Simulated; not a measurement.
Consider GdMg, space group Pm-3m.

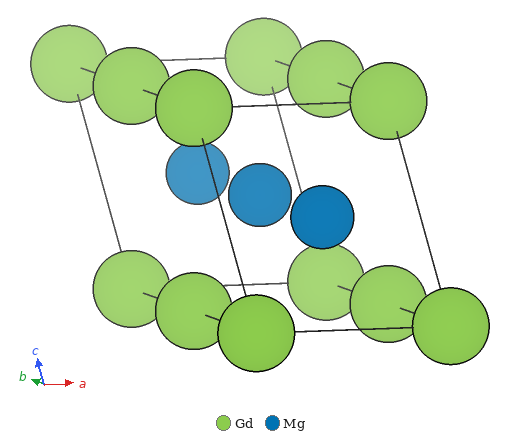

The structure (gadolinium green, magnesium blue). Some periodic images of atoms are drawn too.

The structure is cubic, space group Pm-3m (No. 221). Conventional cell: a = 3.824 Å, b = 3.824 Å, c = 3.824 Å, α = 90.00°, β = 90.00°, γ = 90.00°. Gd has 8 Mg at 3.31 Å nearest. Nearest to Mg lie 8 Gd at 3.31 Å. Farther neighbours are not listed.

```yaml
crystal:
  lattice:
    - [3.82400, 0.00000, 0.00000]
    - [0.00000, 7.64800, 0.00000]
    - [0.00000, 3.82400, 3.82400]
  atoms:
    - { symbol: Gd, position: [0.00000, 0.00000, 0.00000] }
    - { symbol: Gd, position: [0.00000, 0.50000, 0.00000] }
    - { symbol: Mg, position: [0.50000, 0.00000, 0.50000] }
    - { symbol: Mg, position: [0.50000, 0.50000, 0.50000] }
```

Computed with an electronic-structure code: PBE with U = 3.6 eV on Gd f; plane-wave spin-polarised DFT, collinear, default PAW files, self-consistent single point. Run with cutoff 420 eV, 10×5×10 k-mesh, Fermi-Dirac occupations, smearing width 0.15 eV, initial order antiferro q=(0,1/2,1/2) +-, supercell matrix ([1, 0, 0], [0, 2, 0], [0, 1, 1]), starting moments 7 -7 0 0 μB. Functional: PBE with U = 3.6 eV on Gd f. The cell is a database entry; whether it is the phase that this substance takes at low temperature was not checked, so the results belong to this structure alone. The 4f shell is half filled, so it carries no orbital moment to first order.

In doubt: warnings of the run leave room for a lower electronic state, so energies may not be the lowest and differences between runs may mislead.

Question: What does the calculation give for the site moment?

By Hund's rule a half-filled 4f shell holds seven parallel spins, so Gd carries about 7 μB. Opposed moments of equal size cancel, so the cell has no net moment. Symmetry leaves 2 kinds of site among the 4 atoms, and equivalent atoms carry values of equal size. Of the site moment by atom, the largest in size is 7.33 μB, on Gd1.

Site moment by atom:

```tsv
atom	site moment (μB)
Gd1	7.33
Gd2	-7.33
Mg3	0.00
Mg4	0.00
```

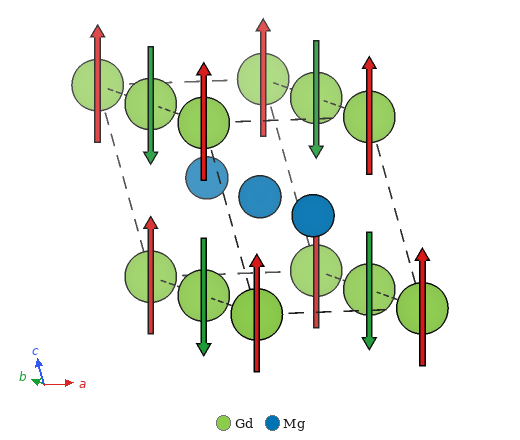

Site moment as arrows, the longest 7.33 μB. Up and down stand for the sign. Arrows give size and sign along the axis of quantisation, drawn up and down the page. The two directions have two colours.

Cost of the run (SCF, PBE+U, spin-polarised, GdMg, 4 atoms, k-mesh 10×5×10, cutoff 420 eV): 18 s of wall time on 2 threads of Arm Neoverse V2, shared host.

[Logs and program files are shortened in this print: banners, set-up blocks, solver, clock and traceback lines can be left out without a mark of their own.]

[Logs are printed without paths, hosts, clocks, repeated set-up lines and the standing remarks that a program may print on its own settings, such as how far it seeks lower states.]

[Hosts, paths, dates, database ids (printed as entryN), source tags and the programs' standing remarks are cut or masked in the printed files.]

[Where a cell is said to come from a database of computed structures, the database is the Materials Project.]
